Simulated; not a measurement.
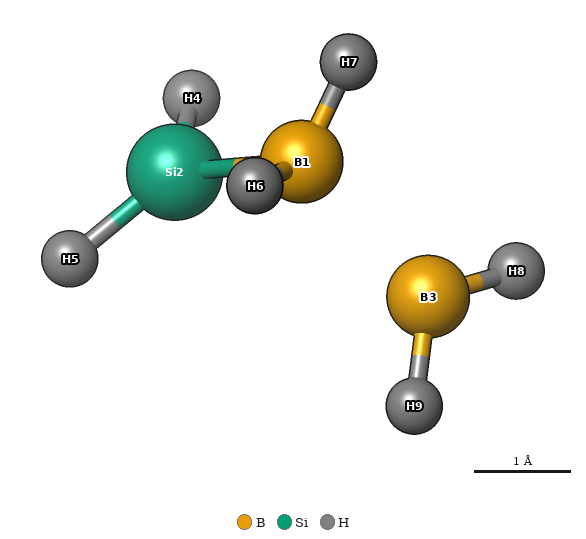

Fig. 1: The input geometry (ball-and-stick view, seen at a tilt; atoms are numbered from 1 in the order of the input). Bond lengths as drawn: B–H 1.15 to 1.20 Å, B–Si 2.01 Å and H–Si 1.42 Å.

**Geometry relaxation of B2SiH6 (part 1 of 2)**

- system: B2SiH6
- method: RKS PBE-D4/def2-SVP

Figures and captions count atoms from 1; the log counts them from 0 in places.

The input
```yaml
crystal:
  periodic: [false, false, false]
  atoms:
    - {symbol: B, position_ang: [0.682083, 0.496416, -0.070548]}
    - {symbol: Si, position_ang: [-1.014198, 0.491547, -1.145704]}
    - {symbol: B, position_ang: [0.315396, -0.999571, 1.218252]}
    - {symbol: H, position_ang: [-1.146860, -0.333630, -2.293696]}
    - {symbol: H, position_ang: [-2.139257, 1.255139, -0.736355]}
    - {symbol: H, position_ang: [0.836416, 1.497459, 0.474057]}
    - {symbol: H, position_ang: [1.600166, 0.274681, -0.726640]}
    - {symbol: H, position_ang: [0.590175, -2.129133, 0.940868]}
    - {symbol: H, position_ang: [-0.240704, -0.793432, 2.255832]}
basis:
  gaussian: {orbitals: def2-SVP}
hamiltonian: {xc: pbe, dispersion: d4}
relax: {f_tol: 0.03, max_steps: 250}
```

Machine: 2 threads of Arm Neoverse V2, 23 GiB of memory available, shared host.

Run as:
```bash
dft run in.yaml --threads 2 --pin off --events-out ev --progress --plain --max-ram 4352MiB
```

Output
```
Functional definition: PBE
  name "PBE"
  cite "Perdew, Burke & Ernzerhof, Phys. Rev. Lett. 77, 3865 (1996) doi:10.1103/PhysRevLett.77.3865"
  parent pbe
  parameter kappa = 0.804
  parameter beta = 0.06672455060314922
  exchange = pbe_x(kappa = kappa, mu = beta*pi^2/3)
  correlation = pbe_c(beta = beta)
852 factors; their error is unknown
mean field evaluation 1: about -9306.5752 eV, gradient 4.1e1 eV
mean field evaluation 2: about -9276.9213 eV, gradient 8.2e1 eV
mean field evaluation 4: about -9313.0212 eV, gradient 1.3e1 eV
mean field evaluation 8: about -9313.8277 eV, gradient 2.1e-1 eV
mean field evaluation 16: about -9313.7824 eV, gradient 3.6e-5 eV
mean field -9313.78244485 eV, -342.2751917399 hartree, gradient 3.6e-5 eV, S^2 0.000000; 0 other end points of the search recorded, 0 dependent functions left out
the calculation of the forces begins
reference -9313.78248177 eV, -342.2751930966 hartree; 15, 15 occupied and 61, 61 virtual orbitals, 852 factors
relax step   1: F+E_penalty+E_count = -9313.93793368 eV  Δ(F+E_penalty+E_count) = +0.000e0 eV  max|allowed force component| = 3.671e0 eV/Å  Δτ_max = 0.0000 Å  (26 SCF iters, accepted)
these checks for a lower state are left out or cut short: starts, cluster_reference, orbital_swaps, neighbouring_geometries, increment
852 factors; their error is unknown
mean field -9314.64614714 eV, -342.3069322134 hartree, gradient 1.9e-5 eV, S^2 0.000000; 0 other end points of the search recorded, 0 dependent functions left out
[... from here on the field's lines of each further geometry are left out, up to the last ...]
relax step   2: F+E_penalty+E_count = -9314.80174756 eV  Δ(F+E_penalty+E_count) = -8.638e-1 eV  max|allowed force component| = 1.264e0 eV/Å  Δτ_max = 0.1947 Å  (27 SCF iters, accepted)
relax step   3: F+E_penalty+E_count = -9314.92074649 eV  Δ(F+E_penalty+E_count) = -1.190e-1 eV  max|allowed force component| = 8.162e-1 eV/Å  Δτ_max = 0.1614 Å  (28 SCF iters, accepted)
relax step   4: F+E_penalty+E_count = -9314.97230210 eV  Δ(F+E_penalty+E_count) = -5.156e-2 eV  max|allowed force component| = 1.784e-1 eV/Å  Δτ_max = 0.0539 Å  (28 SCF iters, accepted)
relax step   5: F+E_penalty+E_count = -9314.97788488 eV  Δ(F+E_penalty+E_count) = -5.583e-3 eV  max|allowed force component| = 1.010e-1 eV/Å  Δτ_max = 0.0224 Å  (27 SCF iters, accepted)
relax step   6: F+E_penalty+E_count = -9314.98242479 eV  Δ(F+E_penalty+E_count) = -4.540e-3 eV  max|allowed force component| = 7.286e-2 eV/Å  Δτ_max = 0.0473 Å  (28 SCF iters, accepted)
relax step   7: F+E_penalty+E_count = -9314.98401385 eV  Δ(F+E_penalty+E_count) = -1.589e-3 eV  max|allowed force component| = 6.382e-2 eV/Å  Δτ_max = 0.0232 Å  (28 SCF iters, accepted)
relax step   8: F+E_penalty+E_count = -9314.98611737 eV  Δ(F+E_penalty+E_count) = -2.104e-3 eV  max|allowed force component| = 8.813e-2 eV/Å  Δτ_max = 0.0363 Å  (28 SCF iters, accepted)
relax step   9: F+E_penalty+E_count = -9314.99731650 eV  Δ(F+E_penalty+E_count) = -1.120e-2 eV  max|allowed force component| = 3.746e-1 eV/Å  Δτ_max = 0.1429 Å  (28 SCF iters, accepted)
relax step  10: F+E_penalty+E_count = -9315.08176169 eV  Δ(F+E_penalty+E_count) = -8.445e-2 eV  max|allowed force component| = 8.618e-1 eV/Å  Δτ_max = 0.1951 Å  (32 SCF iters, accepted)
relax step  11: F+E_penalty+E_count = -9315.32590936 eV  Δ(F+E_penalty+E_count) = -2.441e-1 eV  max|allowed force component| = 1.021e0 eV/Å  Δτ_max = 0.1949 Å  (28 SCF iters, accepted)
relax step  12: F+E_penalty+E_count = -9315.62758838 eV  Δ(F+E_penalty+E_count) = -3.017e-1 eV  max|allowed force component| = 7.902e-1 eV/Å  Δτ_max = 0.1949 Å  (28 SCF iters, accepted)
relax step  13: F+E_penalty+E_count = -9315.77324087 eV  Δ(F+E_penalty+E_count) = -1.457e-1 eV  max|allowed force component| = 5.555e-1 eV/Å  Δτ_max = 0.1953 Å  (28 SCF iters, accepted)
relax step  14: F+E_penalty+E_count = -9315.82158076 eV  Δ(F+E_penalty+E_count) = -4.834e-2 eV  max|allowed force component| = 3.873e-1 eV/Å  Δτ_max = 0.1946 Å  (27 SCF iters, accepted)
relax step  15: F+E_penalty+E_count = -9315.84186239 eV  Δ(F+E_penalty+E_count) = -2.028e-2 eV  max|allowed force component| = 2.047e-1 eV/Å  Δτ_max = 0.0596 Å  (29 SCF iters, accepted)
relax step  16: F+E_penalty+E_count = -9315.84645342 eV  Δ(F+E_penalty+E_count) = -4.591e-3 eV  max|allowed force component| = 7.490e-2 eV/Å  Δτ_max = 0.0317 Å  (29 SCF iters, accepted)
relax step  17: F+E_penalty+E_count = -9315.84813840 eV  Δ(F+E_penalty+E_count) = -1.685e-3 eV  max|allowed force component| = 3.626e-2 eV/Å  Δτ_max = 0.0358 Å  (30 SCF iters, accepted)
the calculation of the forces begins
reference -9315.69908492 eV, -342.3456269631 hartree; 15, 15 occupied and 61, 61 virtual orbitals, 852 factors
relax step  18: F+E_penalty+E_count = -9315.84836442 eV  Δ(F+E_penalty+E_count) = -2.260e-4 eV  max|allowed force component| = 1.085e-2 eV/Å  Δτ_max = 0.0131 Å  (30 SCF iters, accepted)
```

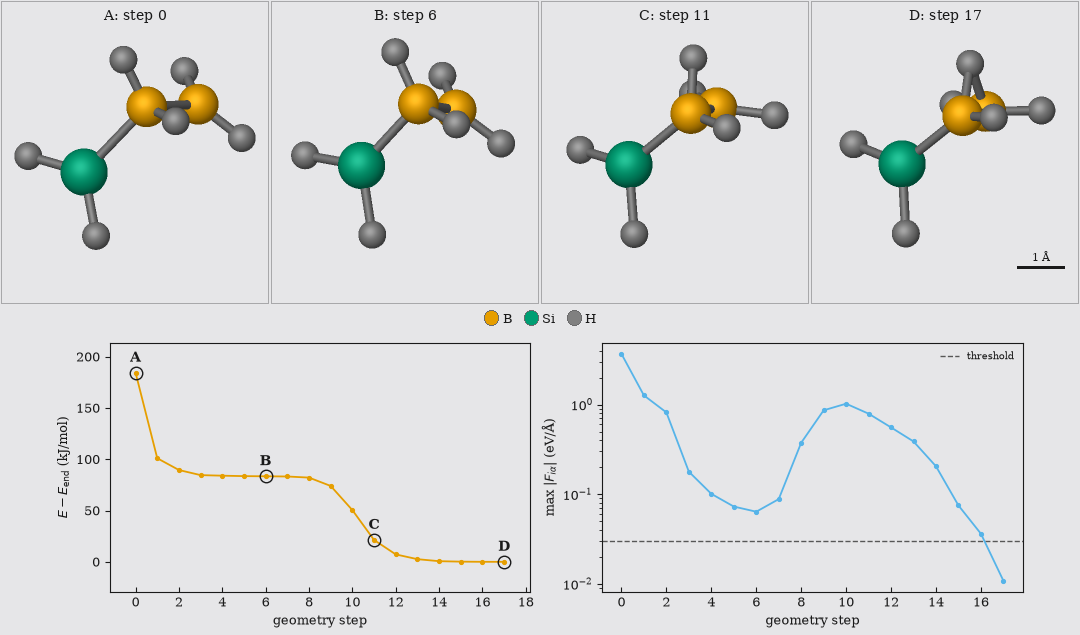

Fig. 2: Frames of the relaxation (ball-and-stick view, seen at a tilt) above the curves, on which the letters mark them (the first geometry is step 0 here and step 1 in the log).

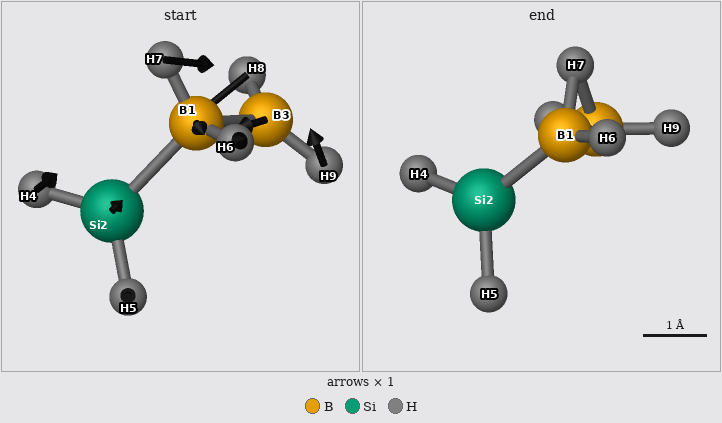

Fig. 3: Before (left) and after (right) the relaxation, at one scale (ball-and-stick view, seen at a tilt). The black arrows give the displacements, at true length. After 17 geometry steps the energy has fallen by 184.3 kJ/mol. Largest force component: 3.7 eV/Å at the start, 0.011 eV/Å at the end. The largest move after the best rigid fit is that of H8, 1.17 Å. By element the largest moves are H 1.17 Å, B 0.61 Å, Si 0.28 Å. Among the contacts that change: B3–H7 2.656 → 1.386 Å, B1–B3 2.008 → 1.682 Å, B1–H7 1.150 → 1.347 Å, B1–Si2 2.008 → 1.888 Å. New bonds form: B3–H7 (2.66 → 1.39 Å). Among the angles that change: B3–B1–H7 111.6° → 53.1°, Si2–B1–H6 111.7° → 138.9°, Si2–B1–B3 100.8° → 77.7°. (Atoms are counted from 1 in the order of the input.)

```
852 factors; their error is unknown
mean field -9315.69905088 eV, -342.3456257121 hartree, gradient 9.1e-6 eV, S^2 0.000000; 1 other end points of the search recorded, 0 dependent functions left out
the calculation of the forces begins
reference -9315.69908492 eV, -342.3456269631 hartree; 15, 15 occupied and 61, 61 virtual orbitals, 852 factors
Total energy: -9315.84839846 eV, -342.3511141346 hartree
Atom 0 at     0.609887     0.843095     0.065613 Å, force     0.003308    -0.010850     0.010770 eV/Å
Atom 1 at    -0.873808     0.323242    -0.979946 Å, force    -0.006551     0.005640    -0.002967 eV/Å
Atom 2 at     0.227434    -0.663119     0.708377 Å, force    -0.003302     0.000049    -0.004903 eV/Å
Atom 3 at    -0.994735    -0.795396    -1.967530 Å, force     0.001352    -0.003568    -0.004271 eV/Å
Atom 4 at    -2.220642     0.926767    -0.699506 Å, force    -0.001086    -0.001813     0.000979 eV/Å
Atom 5 at     1.025923     1.824016     0.628603 Å, force     0.000967     0.003880    -0.002599 eV/Å
Atom 6 at     1.417491    -0.231459     0.144612 Å, force     0.004196     0.000115    -0.004468 eV/Å
Atom 7 at    -0.090365    -1.679612     0.108178 Å, force     0.001658     0.007348     0.002566 eV/Å
Atom 8 at     0.382032    -0.788058     1.907666 Å, force    -0.000541    -0.000801     0.004892 eV/Å
Dipole moment:    -0.077183    -0.033111    -0.188327 e Å
```

Trajectory as extended XYZ (Å, eV, eV/Å), 18 frames, from step=1 to step=18
```
9
Properties=species:S:1:pos:R:3:forces:R:3 step=1 energy=-9313.93793
B     0.6821    0.4964   -0.0705   -2.5266  -1.9276   0.3597
Si   -1.0142    0.4915   -1.1457    3.6712   0.1561   2.1780
B     0.3154   -0.9996    1.2183   -0.0602   1.6179  -1.6875
H    -1.1469   -0.3336   -2.2937   -0.6820  -0.9666  -1.4277
H    -2.1393    1.2551   -0.7364   -1.7128   0.6840   0.1905
H     0.8364    1.4975    0.4741   -0.3071   1.6246   1.4045
H     1.6002    0.2747   -0.7266    1.3897  -1.0915  -1.2617
H     0.5902   -2.1291    0.9409    0.3416  -0.4152  -0.2380
H    -0.2407   -0.7934    2.2558   -0.1138   0.3183   0.4821
9
Properties=species:S:1:pos:R:3:forces:R:3 step=2 energy=-9314.80175
B     0.6973    0.4656   -0.0292   -0.9119  -0.4812  -0.0867
Si   -0.9254    0.4828   -1.0803    1.2637   0.0963   0.7051
B     0.2227   -0.9126    1.0707    0.7926   0.6694  -0.1809
H    -1.1927   -0.3634   -2.2667   -0.2056  -0.3190  -0.3528
H    -2.1715    1.2037   -0.7305   -0.4907   0.1375   0.0945
H     0.7890    1.4786    0.6189   -0.2214   0.2686   0.4635
H     1.6338    0.1256   -0.7091    0.2356  -0.4651  -0.2550
H     0.6383   -2.0413    0.8512   -0.2405   0.0607  -0.1800
H    -0.2083   -0.6796    2.1909   -0.2219   0.0328  -0.2078
9
Properties=species:S:1:pos:R:3:forces:R:3 step=3 energy=-9314.92075
B     0.7239    0.4741   -0.0203    0.5759   0.6097  -0.2482
Si   -0.8581    0.4770   -1.0317   -0.4431  -0.2383  -0.0421
B     0.3095   -0.8018    1.0124   -0.7469  -0.8162   0.3518
H    -1.2108   -0.4274   -2.2026    0.1692   0.1022   0.1024
H    -2.1841    1.1311   -0.6753    0.2207   0.0204   0.0211
H     0.7564    1.4608    0.7269    0.0341  -0.1593  -0.2067
H     1.6584    0.0152   -0.6909   -0.1695   0.1650   0.1140
H     0.5730   -1.9756    0.7191    0.0389   0.3842   0.1745
H    -0.2851   -0.5940    2.0784    0.3207  -0.0678  -0.2667
9
Properties=species:S:1:pos:R:3:forces:R:3 step=4 energy=-9314.97230
B     0.7301    0.4877   -0.0299    0.1782   0.1784  -0.0615
Si   -0.8730    0.4517   -1.0156   -0.0081   0.0549  -0.0627
B     0.2609   -0.8230    1.0032   -0.0917  -0.1774   0.1203
H    -1.1768   -0.4371   -2.1998   -0.0146  -0.0079   0.0607
H    -2.1649    1.1457   -0.6495    0.0176  -0.0594   0.0092
H     0.7675    1.4755    0.6978   -0.0385  -0.0641  -0.0097
H     1.6584    0.0476   -0.7023   -0.0646  -0.0241   0.0320
H     0.5647   -1.9777    0.7334   -0.0305   0.1145   0.0187
H    -0.2836   -0.6110    2.0788    0.0523  -0.0147  -0.1071
```

The run behind this (9 atoms in its input) needed 18 s (wall time) on 2 threads of Arm Neoverse V2. The machine was shared with other jobs. The program was a development build.
